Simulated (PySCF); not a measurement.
# NEVPT2(8,7)/6-31G run of NH3 (ammonia)

Aim: the vertical ionisation energy of NH3 (ammonia) at NEVPT2(8,7)/6-31G, from 2 runs. Input form: a Python script.

The results are computed with PySCF 2.14.0.

5 further runs of the same task are left out: 5 set aside as unsound or not needed.

**What was measured.**

NIST CCCBDB quotes, for the gas: vertical ionisation energy 10.82 eV.

The runs below are set against these values where they give the same quantity.

**1. Starting point**

NH3: 4 atoms, total charge 0, spin state singlet. As SMILES, `N`. The coordinates come from a PBE0-D4/def2-TZVP relaxation.

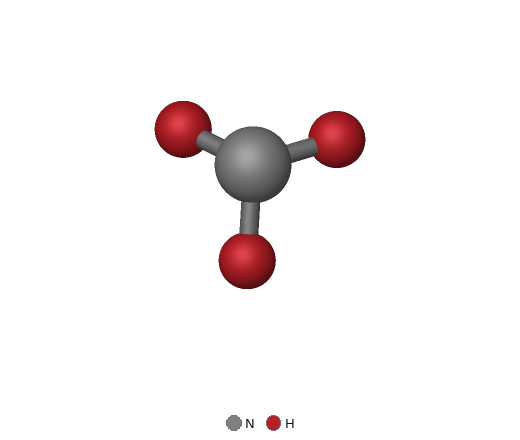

Viewed from a chosen angle; nitrogen grey, hydrogen red.

**2. The energy at NEVPT2(8,7)/6-31G**

Contents of job.py:

```python
import numpy
from pyscf import gto, scf, mp, mcscf, mrpt

molecule = gto.M(
    atom='N -0.069910 0.249470 0.110930; H 0.490470 -0.301820 0.749180; H -0.887480 -0.301940 -0.118910; H 0.466920 0.354280 -0.741200',
    basis='6-31g',
    verbose=4,
    max_memory=1860,
)

mf = scf.RHF(molecule)
mf.conv_tol = 1e-10
mf.kernel()
if not mf.converged:
    mf = mf.newton().run(mf.mo_coeff, mf.mo_occ)

pt = mp.MP2(scf.addons.convert_to_uhf(mf)).run()
noons, natorbs = mcscf.addons.make_natural_orbitals(pt)
print('natural occupations', numpy.round(noons[:40], 4))
cas = mcscf.CASSCF(mf, 7, 8)
cas.fix_spin_(ss=0.0)
cas.natorb = True
cas.kernel(natorbs)
e_pt2 = mrpt.NEVPT(cas).kernel()
etot = cas.e_tot + e_pt2
print('E = %.10f Eh' % etot)
```

Run with:

```
OMP_NUM_THREADS=1 python job.py
```

The program printed:

```text
PySCF version 2.14.0

[INPUT] num. atoms = 4
[INPUT] num. electrons = 10
[INPUT] charge = 0
[INPUT] spin (= nelec alpha-beta = 2S) = 0
[INPUT] symmetry False subgroup None
[INPUT] Mole.unit = angstrom
[INPUT] Symbol           X                Y                Z      unit          X                Y                Z       unit  Magmom
[INPUT]  1 N     -0.069910000000   0.249470000000   0.110930000000 AA   -0.132110753368   0.471429976295   0.209627318998 Bohr   0.0
[INPUT]  2 H      0.490470000000  -0.301820000000   0.749180000000 AA    0.926853972315  -0.570357138916   1.415745018002 Bohr   0.0
[INPUT]  3 H     -0.887480000000  -0.301940000000  -0.118910000000 AA   -1.677094141029  -0.570583906051  -0.224707333472 Bohr   0.0
[INPUT]  4 H      0.466920000000   0.354280000000  -0.741200000000 AA    0.882350922082   0.669492171411  -1.400665003528 Bohr   0.0

[... 42 lines left out ...]
converged SCF energy = -56.1613571097885
[... 33 lines left out ...]
sorting_mo_energy = False
[... 24 lines left out ...]
1-step CASSCF converged in   5 macro ( 64 JK  16 micro) steps
[... 3 lines left out ...]
Natural orbital (expansion on meta-Lowdin AOs) in CAS space
[... 25 lines left out ...]
CASSCF energy = -56.2363868932085
[... 7 lines left out ...]
Natural orbital (expansion on meta-Lowdin AOs) in CAS space
[... 33 lines left out ...]
Nevpt2 Energy = -0.045124829027570
E = -56.2815117222 Eh
```

Run time: 1.6 s. Hardware: 1 thread of Arm Neoverse V1, shared host; peak memory 0.12 GiB.

**3. The doublet cation at the same level**

Contents of run.py:

```python
import numpy
from pyscf import gto, scf, mp, mcscf, mrpt

mol = gto.M(
    atom='''
N     -0.132111     0.471430     0.209627
H      0.926854    -0.570357     1.415745
H     -1.677094    -0.570584    -0.224707
H      0.882351     0.669492    -1.400665
''',
    verbose=3,
    basis='6-31g',
    spin=1,
    charge=1,
    max_memory=1860,
    unit='bohr',
)

myscf = scf.ROHF(mol)
myscf.conv_tol = 1e-10
myscf.kernel()
if not myscf.converged:
    myscf = myscf.newton().run(myscf.mo_coeff, myscf.mo_occ)

pt = mp.MP2(scf.addons.convert_to_uhf(myscf)).run()
noons, natorbs = mcscf.addons.make_natural_orbitals(pt)
print('natural occupations', numpy.round(noons[:40], 4))
cas = mcscf.CASSCF(myscf, 7, 7)
cas.fix_spin_(ss=0.75)
cas.natorb = True
cas.kernel(natorbs)
e_pt2 = mrpt.NEVPT(cas).kernel()
etot = cas.e_tot + e_pt2
print('E = %.10f Eh' % etot)
```

Run with:

```
OMP_NUM_THREADS=1 python run.py
```

The program printed:

```text
converged SCF energy = -55.8241510370667
E(UMP2) = -55.9128442533319  E_corr = -0.0886932162651541
E(SCS-UMP2) = -55.9161773042509  E_corr = -0.0920262671842001
natural occupations [1.9999e+00 1.9888e+00 1.9808e+00 1.9808e+00 9.9530e-01 1.5700e-02
 1.5700e-02 1.1000e-02 5.0000e-03 2.5000e-03 2.5000e-03 1.4000e-03
 2.0000e-04 2.0000e-04 1.0000e-04]
CASSCF energy = -55.8993172752152
CASCI E = -55.8993172752152  E(CI) = -19.9829253207846  S^2 = 0.7500000
Sr    (-1)',   E = -0.01863896411225
Si    (+1)',   E = -0.00029213485288
Sijrs (0)  ,   E = -0.00005083849608
Sijr  (+1) ,   E = -0.00012071262115
Srsi  (-1) ,   E = -0.00006366928569
Srs   (-2) ,   E = -0.00650701043572
Sij   (+2) ,   E = -0.00015560208944
Sir   (0)' ,   E = -0.00034381428109
Nevpt2 Energy = -0.026172746174302
E = -55.9254900214 Eh
```

It took 1.3 s on 1 thread of Arm Neoverse V1, shared host; peak memory 0.12 GiB.

**4. Summary of results**

At NEVPT2(8,7)/6-31G:

| quantity | value |
| --- | --- |
| singlet NH3: total energy | -56.28151 Eh |
| singlet NH3: dipole moment (Hartree–Fock density) | 2.30 D |
| singlet NH3: HOMO energy (Hartree–Fock orbitals) | -11.26 eV |
| singlet NH3: LUMO energy (Hartree–Fock orbitals) | 5.87 eV |
| singlet NH3: HOMO–LUMO gap (Hartree–Fock orbitals) | 17.13 eV |
| doublet cation: total energy | -55.92549 Eh |
| vertical ionisation energy (to the doublet cation) | 9.688 eV |

**Reading.** The vertical ionisation energy comes to 9.69 eV (935 kJ/mol). The measured vertical value is 10.82 eV (NIST CCCBDB): this level is 1.13 eV (10 %) too low. Mulliken charges (doublet cation) of the mean-field density run from -0.43 on N1 to +0.48 on H2.
